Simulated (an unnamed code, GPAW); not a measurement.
# Polarisability and absorbance of two-dimensional PdS2 (model structure)

Wanted: the polarisability per area and the absorbance of a PdS2 (model structure) sheet. The structure is a model built here, which may or may not match a known phase. The cell is first relaxed with the unnamed code.

Program: GPAW 26.7.0. Level of theory: DFT, PBE, plane-wave PAW (GPAW data sets), scalar-relativistic, RPA, optical limit. Results are calculated unless marked as measured.

## 1. The starting structure

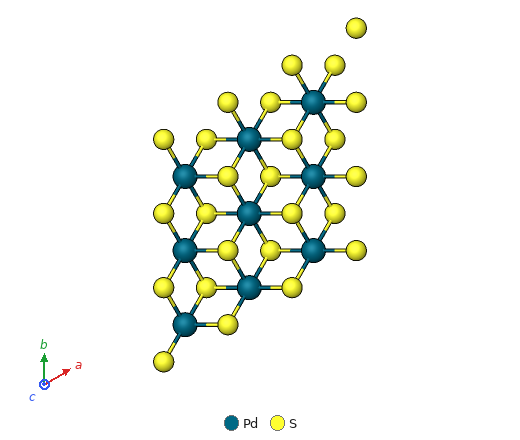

Start, viewed from above; palladium blue, sulfur yellow. 3×3×1 cells are drawn. Bonds to atoms that aren't drawn are left out. Some periodic images of atoms are drawn too.

The cell holds 3 atoms: 1 Pd and 2 S. Its edges and angles: a = 3.447 Å, b = 3.447 Å, c = 28.711 Å, α = 90.0°, β = 90.0°, γ = 60.0°. All Ni replaced by Pd in a single layer of NiS2. Vacuum lies along c. The height across the vacuum is the one that the program set for its solve, not the one typed.

## 2. Relaxation

Spectra hang on bond lengths, so the cell is first brought to its minimum.

This step: DFT, PBE, plane-wave PAW, default files, scalar-relativistic, relaxation (unnamed code).

input.yaml reads:

```yaml
crystal:
  lattice:
    - [3.4473989406, 5.8e-09, 0.0]
    - [1.7236994653, 2.9855350624, 0.0]
    - [0.0, 0.0, 18.36015207]
  atoms:
    - { symbol: Pd, position: [0.3333333333, 0.3333333333, 0.5] }
    - { symbol: S, position: [0.0, 0.0, 0.56687165] }
    - { symbol: S, position: [0.6666666667, 0.6666666667, 0.43312835] }
  periodic: [true, true, false]
kpoints:
  mp_grid: { grid: [8, 8, 1] }
scf:
  occupations: { method: fermi_dirac, width: 0.05 }
hamiltonian:
  xc: pbe
output:
  forces: true
  stress: true
  write_density: true
  write_potential: true
  elf: true
  volumetric_format: npy
relax:
  f_tol: 0.02
  max_steps: 50
  cell: {}
```

Started as:

```
$ dft run input.yaml --threads 1 --pin off --max-ram 4096MiB --backend cpu --events-out ev --progress --plain --runs-dir out
```

Numbers of over 12 decimals in the logs are rounded to 6 here.

Log:

```text
Warning: crystal.periodic: the lattice vector that does not repeat stood 0.000° off the slab's normal, 18.360 Å along it as the deck builds it. The run solves the slab on a vector along the normal, 28.711 Å long, with every atom where it was (on the deck's vector they left 15.90 Å outside them, and the widest stretch free of ions among them is 1.23 Å). A fractional position that the run reports is one of the run's ce [...]
crystal.periodic: the lattice vector that does not repeat stood 0.000° off the slab's normal, 18.360 Å along it as the deck builds it. The run solves the slab on a vector along the normal, 28.711 Å long, with every atom where it was (on the deck's vector they left 15.90 Å outside them, and the widest stretch free of ions among them is 1.23 Å). A fractional position that the run reports is one of the run's cell, which [...]
Engine: dft, aarch64-unknown-linux-gnu
Pseudopotentials: kind: paw
Pseudopotential: Pd, paw, valence charge 18, recommended cutoff 420 eV (normal), Pd.paw
Pseudopotential: S, paw, valence charge 6, recommended cutoff 420 eV (normal), S.paw
Functional definition: PBE
  parameter kappa = 0.804
  parameter beta = 0.066725
  exchange = pbe_x(kappa = kappa, mu = beta*pi^2/3)
  correlation = pbe_c(beta = beta)
Crystal: 3 atoms, lattice volume = 295.504 Å³
Basis set: ecut = 420 eV, 5723 PW (Γ), exchange–correlation on 48×48×384 points (8 copies of the dense FFT grid, shifted against one another)
Bands: 19, of which v1, the nominal top of the filled ones, is band 15 counted from 1 (14 counted from 0)
Symmetry: 12 space group operations
Space group: P-3m1 (ITA 164), of the structure as read, at distance tolerance 6.7e-5 Å
k-points: 10 of 64
Non-local potential: Pd, projectors of the file, l = 0: 2, l = 1: 2, l = 2: 2, l = 3: 1
Non-local potential: S, projectors of the file, l = 0: 2, l = 1: 2, l = 2: 2
PAW form: soft (Blöchl's): semilocal exchange-correlation on the pseudo side does not see the compensation charge
PAW one-centre angular grid: Pd, 590 points (default); XC on 64 Gauss nodes
PAW one-centre angular grid: S, 110 points (default); XC on 64 Gauss nodes
Initial density: superposition of atomic densities (neutral atoms: chi_scale 0, normalization atom), corrected by the library's trained network
Initial wavefunctions: pseudopotential atomic-orbital guess
Functional: x = pbe(κ = 0.804, μ = 0.219515), c = pbe(β = 0.066725)
SCF iter   1: F=—  HF=-8777.392342 eV  |F-HF|=—  |Δ(HF+E_count)|=         —  Δρ=1.30e-3  dr2=3.26e-3  ethr=1.77e-3  ⟨swp⟩=14.5  Hψ=1838  notcnv=0
preconditioner: auto → none  [insulator: Δε(μ)=1.304 eV  Ē_g=9.331 eV  σ=0.050 eV  W_gap=1.00  n_scr=16 (ndim 8)  ℏωp=10.1 eV  f_vac=0.782  D(μ)=0.00/eV (n_scr^D=0)  ε∞_Penn≈2.2]
SCF iter   2: F=—  HF=-8777.393078 eV  |F-HF|=—  |Δ(HF+E_count)|=   7.36e-4  Δρ=5.67e-4  dr2=8.20e-4  ethr=1.09e-5  ⟨swp⟩=3.1  Hψ=562  notcnv=0
SCF iter   3: F=—  HF=-8777.393831 eV  |F-HF|=—  |Δ(HF+E_count)|=   7.53e-4  Δρ=7.61e-4  dr2=2.93e-3  ethr=2.73e-6  ⟨swp⟩=3.6  Hψ=459  notcnv=0  recentre
SCF iter   4: F=—  HF=-8777.393387 eV  |F-HF|=—  |Δ(HF+E_count)|=   4.44e-4  Δρ=1.15e-4  dr2=2.23e-5  ethr=2.73e-6  ⟨swp⟩=2.1  Hψ=289  notcnv=0
SCF iter   5: F=—  HF=-8777.393372 eV  |F-HF|=—  |Δ(HF+E_count)|=   1.48e-5  Δρ=5.67e-5  dr2=4.18e-6  ethr=7.43e-8  ⟨swp⟩=3.5  Hψ=438  notcnv=0
SCF iter   6: F=—  HF=-8777.393383 eV  |F-HF|=—  |Δ(HF+E_count)|=   1.06e-5  Δρ=1.57e-5  dr2=4.13e-7  ethr=1.39e-8  ⟨swp⟩=3.3  Hψ=401  notcnv=0
SCF iter   7: F=-8777.393384 eV  HF=-8777.393384 eV  |F-HF|=1.86e-8  |Δ(HF+E_count)|=   1.14e-6  Δρ=3.87e-6  dr2=4.47e-8  ethr=3.33e-10  ⟨swp⟩=14.7  Hψ=1881  notcnv=0
SCF 1 converged in 7 iterations: F = -8777.393384 eV  dr2 = 4.47e-8
  greatest PAW one-centre occupation: 0.999 electrons in one spin orbital (limit 2), on the Pd atom at site 0 (counted from 0), in its partial waves of l = 0
relax step   1: F+E_penalty+E_count = -8777.39338385 eV  Δ(F+E_penalty+E_count) = +0.000e0 eV  max|allowed force component| = 8.936e-1 eV/Å  Δτ_max = 0.0000 Å  P = +5.747 N/m  Ω = 295.504 Å³  fix = [c, alpha, beta]  reactions: c +0.000 N/m  (7 SCF iters, dr2 threshold 1.00e-7 eV, accepted)
Crystal: 3 atoms, lattice volume = 307.408 Å³
Basis set: ecut = 420 eV, 5945 PW (Γ), exchange–correlation on 48×48×384 points (8 copies of the dense FFT grid, shifted against one another)
Initial density: handed on by an earlier stage of this run
Initial wavefunctions: those handed on with the density
iter 1 solved again at ethr=2.37e-4 eV; its pass at ethr=3.10e-3 eV (dr2=7.10e-2 eV) is discarded
SCF iter   1: F=—  HF=-8777.516393 eV  |F-HF|=—  |Δ(HF+E_count)|=         —  Δρ=3.79e-3  dr2=7.16e-2  ethr=2.37e-4  ⟨swp⟩=2.2  Hψ=1616  notcnv=0
preconditioner: auto → none  [insulator: Δε(μ)=1.162 eV  Ē_g=9.063 eV  σ=0.050 eV  W_gap=1.00  n_scr=16 (ndim 8)  ℏωp=9.9 eV  f_vac=0.782  D(μ)=0.00/eV (n_scr^D=0)  ε∞_Penn≈2.2]
SCF iter   2: F=—  HF=-8777.543459 eV  |F-HF|=—  |Δ(HF+E_count)|=   2.71e-2  Δρ=7.18e-3  dr2=2.50e-1  ethr=2.37e-4  ⟨swp⟩=3.5  Hψ=431  notcnv=0  recentre
SCF iter   3: F=—  HF=-8777.504335 eV  |F-HF|=—  |Δ(HF+E_count)|=   3.91e-2  Δρ=9.58e-4  dr2=2.17e-3  ethr=2.37e-4  ⟨swp⟩=3.7  Hψ=475  notcnv=0
SCF iter   4: F=—  HF=-8777.504415 eV  |F-HF|=—  |Δ(HF+E_count)|=   7.99e-5  Δρ=2.35e-4  dr2=1.00e-4  ethr=7.25e-6  ⟨swp⟩=3.0  Hψ=398  notcnv=0
SCF iter   5: F=—  HF=-8777.504399 eV  |F-HF|=—  |Δ(HF+E_count)|=   1.62e-5  Δρ=9.12e-5  dr2=9.31e-6  ethr=3.35e-7  ⟨swp⟩=3.3  Hψ=431  notcnv=0
SCF iter   6: F=—  HF=-8777.504405 eV  |F-HF|=—  |Δ(HF+E_count)|=   6.16e-6  Δρ=3.31e-5  dr2=3.76e-6  ethr=3.10e-8  ⟨swp⟩=3.4  Hψ=419  notcnv=0
SCF iter   7: F=-8777.504405 eV  HF=-8777.504405 eV  |F-HF|=8.29e-9  |Δ(HF+E_count)|=   2.16e-7  Δρ=5.27e-6  dr2=4.60e-8  ethr=1.00e-9  ⟨swp⟩=13.1  Hψ=2006  notcnv=0
SCF 2 converged in 7 iterations: F = -8777.504405 eV  dr2 = 4.60e-8
relax step   2: F+E_penalty+E_count = -8777.50440460 eV  Δ(F+E_penalty+E_count) = -1.110e-1 eV  max|allowed force component| = 8.202e-2 eV/Å  Δτ_max = 0.0264 Å  P = +1.149 N/m  Ω = 307.408 Å³  energy of the carried Pulay correction = -4.361e-4 eV  fix = [c, alpha, beta]  reactions: c +0.000 N/m  (7 SCF iters, dr2 threshold 3.00e-7 eV, accepted)
Crystal: 3 atoms, lattice volume = 313.018 Å³
Basis set: ecut = 420 eV, 6077 PW (Γ), exchange–correlation on 48×48×384 points (8 copies of the dense FFT grid, shifted against one another)
iter 1 solved again at ethr=3.39e-5 eV; its pass at ethr=3.10e-3 eV (dr2=1.02e-2 eV) is discarded
SCF iter   1: F=—  HF=-8777.512458 eV  |F-HF|=—  |Δ(HF+E_count)|=         —  Δρ=1.56e-3  dr2=1.08e-2  ethr=3.39e-5  ⟨swp⟩=2.4  Hψ=1503  notcnv=0
preconditioner: auto → none  [insulator: Δε(μ)=1.223 eV  Ē_g=8.985 eV  σ=0.050 eV  W_gap=1.00  n_scr=16 (ndim 8)  ℏωp=9.8 eV  f_vac=0.783  D(μ)=0.00/eV (n_scr^D=0)  ε∞_Penn≈2.2]
SCF iter   2: F=—  HF=-8777.516872 eV  |F-HF|=—  |Δ(HF+E_count)|=   4.41e-3  Δρ=2.83e-3  dr2=3.86e-2  ethr=3.39e-5  ⟨swp⟩=3.1  Hψ=443  notcnv=0  recentre
SCF iter   3: F=—  HF=-8777.510804 eV  |F-HF|=—  |Δ(HF+E_count)|=   6.07e-3  Δρ=4.77e-4  dr2=3.97e-4  ethr=3.39e-5  ⟨swp⟩=3.5  Hψ=415  notcnv=0
SCF iter   4: F=—  HF=-8777.510812 eV  |F-HF|=—  |Δ(HF+E_count)|=   7.99e-6  Δρ=1.22e-4  dr2=4.80e-5  ethr=1.32e-6  ⟨swp⟩=2.2  Hψ=404  notcnv=0
SCF iter   5: F=—  HF=-8777.510805 eV  |F-HF|=—  |Δ(HF+E_count)|=   7.32e-6  Δρ=5.39e-5  dr2=4.38e-6  ethr=1.60e-7  ⟨swp⟩=3.3  Hψ=371  notcnv=0
SCF iter   6: F=—  HF=-8777.510805 eV  |F-HF|=—  |Δ(HF+E_count)|=   2.79e-7  Δρ=3.43e-5  dr2=2.29e-6  ethr=1.46e-8  ⟨swp⟩=3.0  Hψ=418  notcnv=0
SCF iter   7: F=-8777.510804 eV  HF=-8777.510804 eV  |F-HF|=2.12e-7  |Δ(HF+E_count)|=   5.78e-7  Δρ=1.11e-5  dr2=2.36e-7  ethr=1.00e-9  ⟨swp⟩=12.9  Hψ=2173  notcnv=0
SCF 3 converged in 7 iterations: F = -8777.510804 eV  dr2 = 2.36e-7
relax step   3: F+E_penalty+E_count = -8777.51080376 eV  Δ(F+E_penalty+E_count) = -6.399e-3 eV  max|allowed force component| = 1.581e-2 eV/Å  Δτ_max = 0.0124 Å  P = +0.143 N/m  Ω = 313.018 Å³  energy of the carried Pulay correction = -6.358e-4 eV  fix = [c, alpha, beta]  reactions: c +0.000 N/m  (7 SCF iters, dr2 threshold 3.00e-7 eV, accepted)
[...]
relax step   4: F+E_penalty+E_count = -8777.51087447 eV  Δ(F+E_penalty+E_count) = -7.071e-5 eV  max|allowed force component| = 7.420e-4 eV/Å  Δτ_max = 0.0007 Å  P = +0.004 N/m  Ω = 313.689 Å³  energy of the carried Pulay correction = -6.594e-4 eV  fix = [c, alpha, beta]  reactions: c +0.000 N/m  (5 SCF iters, dr2 threshold 3.27e-8 eV, accepted)
Initial wavefunctions: pseudopotential atomic-orbital guess (no wavefunctions were taken with the density)
iter 1 solved again at ethr=7.12e-7 eV; its pass at ethr=3.10e-3 eV (dr2=2.14e-4 eV) is discarded
SCF iter   1: F=—  HF=-8777.510001 eV  |F-HF|=—  |Δ(HF+E_count)|=         —  Δρ=9.22e-5  dr2=9.86e-7  ethr=7.12e-7  ⟨swp⟩=4.3  Hψ=2419  notcnv=0
preconditioner: auto → none  [insulator: Δε(μ)=1.253 eV  Ē_g=8.957 eV  σ=0.050 eV  W_gap=1.00  n_scr=16 (ndim 8)  ℏωp=9.8 eV  f_vac=0.783  D(μ)=0.00/eV (n_scr^D=0)  ε∞_Penn≈2.2]
SCF iter   2: F=—  HF=-8777.510990 eV  |F-HF|=—  |Δ(HF+E_count)|=   9.89e-4  Δρ=4.58e-5  dr2=2.76e-7  ethr=3.29e-9  ⟨swp⟩=4.1  Hψ=547  notcnv=0
SCF iter   3: F=—  HF=-8777.511421 eV  |F-HF|=—  |Δ(HF+E_count)|=   4.31e-4  Δρ=1.89e-5  dr2=1.56e-6  ethr=9.20e-10  ⟨swp⟩=3.8  Hψ=457  notcnv=0  recentre
SCF iter   4: F=—  HF=-8777.511430 eV  |F-HF|=—  |Δ(HF+E_count)|=   8.34e-6  Δρ=5.42e-6  dr2=7.89e-9  ethr=9.20e-10  ⟨swp⟩=3.1  Hψ=402  notcnv=0
SCF iter   5: F=—  HF=-8777.511445 eV  |F-HF|=—  |Δ(HF+E_count)|=   1.54e-5  Δρ=1.31e-6  dr2=6.84e-10  ethr=2.63e-11  ⟨swp⟩=3.7  Hψ=400  notcnv=0
SCF iter   6: F=—  HF=-8777.511447 eV  |F-HF|=—  |Δ(HF+E_count)|=   2.21e-6  Δρ=8.96e-8  dr2=2.93e-11  ethr=2.28e-12  ⟨swp⟩=3.3  Hψ=402  notcnv=0
SCF iter   7: F=-8777.511447 eV  HF=-8777.511447 eV  |F-HF|=4.23e-9  |Δ(HF+E_count)|=   5.60e-9  Δρ=3.01e-8  dr2=6.24e-12  ethr=1.00e-12  ⟨swp⟩=15.6  Hψ=1425  notcnv=0
SCF 5 converged in 7 iterations: F = -8777.511447 eV  dr2 = 6.24e-12
relax step   5: F+E_penalty+E_count = -8777.51144710 eV  Δ(F+E_penalty+E_count) = -5.726e-4 eV  max|allowed force component| = 3.725e-4 eV/Å  Δτ_max = 0.0000 Å  P = +0.002 N/m  Ω = 313.689 Å³  fix = [c, alpha, beta]  reactions: c +0.000 N/m  stress off target by 2.35e-3 N/m on what of the cell is left free  SCF on the basis re-selected at this cell (its energy is not comparable with the rows above)  (7 SCF iters)
basis re-selected at this cell: Δ(F+E_penalty+E_count) = -5.726e-4 eV, ΔP = -0.002 N/m vs the last step (what re-selecting the basis moved, of the pressure what is left beyond the Pulay correction that the steps carried, after the strain that the cell walked since its last selection, with what the two solves' SCF thresholds leave and, on support functions, any second-order correction that the steps lacked; it is no m [...]
SCF converged after 7 iterations
Free energy (F): -8777.511447 eV
Harris-Foulkes:  -8777.511447 eV  (|F-HF|=4.23e-9)
Internal energy: -8777.511446 eV  (E = F + TS)
E sigma→0 (E₀):  -8777.511447 eV
Entropy (-TS):   -0.000001 eV (-0.000 meV/atom)
Fermi energy:    -5.724871 eV
--- Per-component energies (eV) ---
  E_band       = -763.916666
  E_kinetic    = 722.142825
  E_local      = -48330.622842  (includes V_loc(G=0)·N_el)
  E_nonlocal   = 272.202803
  E_hartree    = 23646.670017
  E_xc         = -361.524598
  E_vxc        = -384.691948  (∫ρ·V_xc dr)
  E_paw        = -4948.799398  (= ΣΔE_a)
  E_vpaw       = -336.288253  (= ΣTr[D̂ρ^β])
  E_aug_tail   = 0.000213  (compensation charges beyond the density's cutoff)
  E_ewald      = 20222.419534
  E_smearing   = -0.000001  (= −TS)
  E_closure    = -0.000000  (closes the sum)
  Σ components = -8777.511447   (vs F -8777.511447, Δ=0.00e0)
--- Forces (eV/Å), atoms counted from 1 ---
  atom   1  Pd     0.00000000     0.00000000     0.00000000
  atom   2  S     -0.00000000     0.00000000     0.00037254
  atom   3  S      0.00000000    -0.00000000    -0.00037254
  max |Σ_I F_I| component: 0.00e0 eV/Å
--- 2D stress c σ (N/m, compression-positive) ---
        0.002346      -0.000000      -0.000000
       -0.000000       0.002346      -0.000000
       -0.000000      -0.000000       0.000000
  P = ½ c Tr σ = 0.0023 N/m
--- Band table (eV; the first three rows and the last of 10) ---
  k-point 0: bands = [... 11 lower, -7.2502, -6.8774, -6.3580, -6.3580, -3.7879, -3.7879, -0.7182, -0.4360]
  k-point 1: bands = [... 11 lower, -7.6280, -6.6389, -6.5048, -6.3918, -4.4921, -3.9566, -0.3794, -0.1854]
  k-point 2: bands = [... 11 lower, -8.1710, -6.9959, -6.7375, -6.5350, -5.1052, -4.1088, 0.1792, 0.4826]
  k-point 9: bands = [... 11 lower, -8.8549, -8.4471, -7.4591, -7.2741, -4.8438, -4.5674, 1.2756, 2.3365]
  the weakly bound empty levels are not read free of the cell's end (no_gap_told)
--- Relaxed structure (4 steps of the walk, 4 accepted, 1 SCFs on fresh bases) ---
  F+E_penalty+E_count = -8777.51144710 eV   max|allowed force component| = 3.725e-4 eV/Å   (the final SCF, on the basis selected at the relaxed cell)
  cell:  # Å, volume = 313.6895 Å³
    - [3.551892, 5.962151958129603e-9, 0]
    - [1.775946, 3.076029, 0]
    - [0, 0, 28.711095]
  atoms:
    - { symbol: Pd, position: [0.333333, 0.333333, 0.319740] }
    - { symbol: S, position: [0, 0, 0.362967] }
    - { symbol: S, position: [0.666667, 0.666667, 0.276513] }
```

It took 18 s on 1 thread of Arm Neoverse V2, shared host; peak memory 0.46 GiB.

With the open boundary the program solves in a cell lengthened to 28.7 Å along the normal; volumes below are of that cell.

Step by step:

| step | energy less that of the first step (eV) | largest force component (eV/Å) | volume (Å³) |
| --- | --- | --- | --- |
| 1 | 0.0000 | 0.8936 | 295.50 |
| 2 | -0.1110 | 0.0820 | 307.41 |
| 3 | -0.1174 | 0.0158 | 313.02 |
| 4 | -0.1175 | 0.0007 | 313.69 |
| 5* | -0.1181 | 0.0004 | 313.69 |

Relaxation steps marked * repeat the geometry before them on a plane-wave basis chosen anew for their cell, so energy and pressure can jump there.

The run keeps the 12 symmetry operations that it works with, so distortions that break them were not tested.

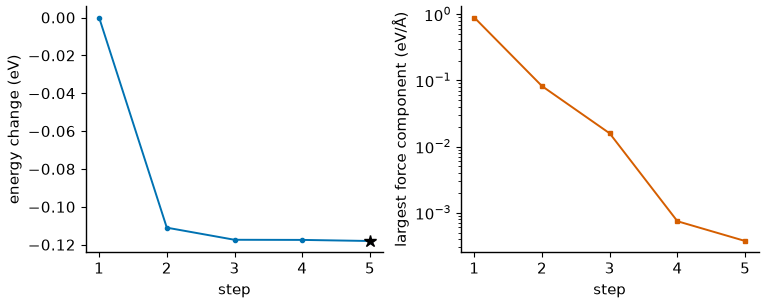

Energy and largest force along the relaxation. Stars mark steps on a basis chosen anew.

| cell as run | before | after | change |
| --- | --- | --- | --- |
| a (Å) | 3.447 | 3.552 | +3.0 % |
| b (Å) | 3.447 | 3.552 | +3.0 % |

The atoms that moved most (Å, along periodic axes as changes of fractional coordinates times the final cell, across vacuum about the mean position):

| atom | dx | dy | dz | length |
| --- | --- | --- | --- | --- |
| S2 | 0.000 | 0.000 | 0.013 | 0.013 |
| S3 | 0.000 | 0.000 | -0.013 | 0.013 |

Final coordinates:

```
Pd S
1.0
     3.55189    0.00000    0.00000
     1.77595    3.07603    0.00000
     0.00000    0.00000   28.71109
Pd S
1 2
Direct
  0.33333 0.33333 0.31974
  0.00000 0.00000 0.36297
  0.66667 0.66667 0.27651
```

The relaxation ends with a largest force component of 3.7e-4 eV/Å.

[end of part 1 of 2]

[Machine, clock and banner lines and Python warnings are left out of the logs.]

[Logs are printed without paths, hosts, clocks, repeated set-up lines and the standing remarks that a program may print on its own settings, such as how far it seeks lower states.]

[Hosts, paths, dates, database ids (printed as entryN), source tags and the programs' standing remarks are cut or masked in the printed files.]
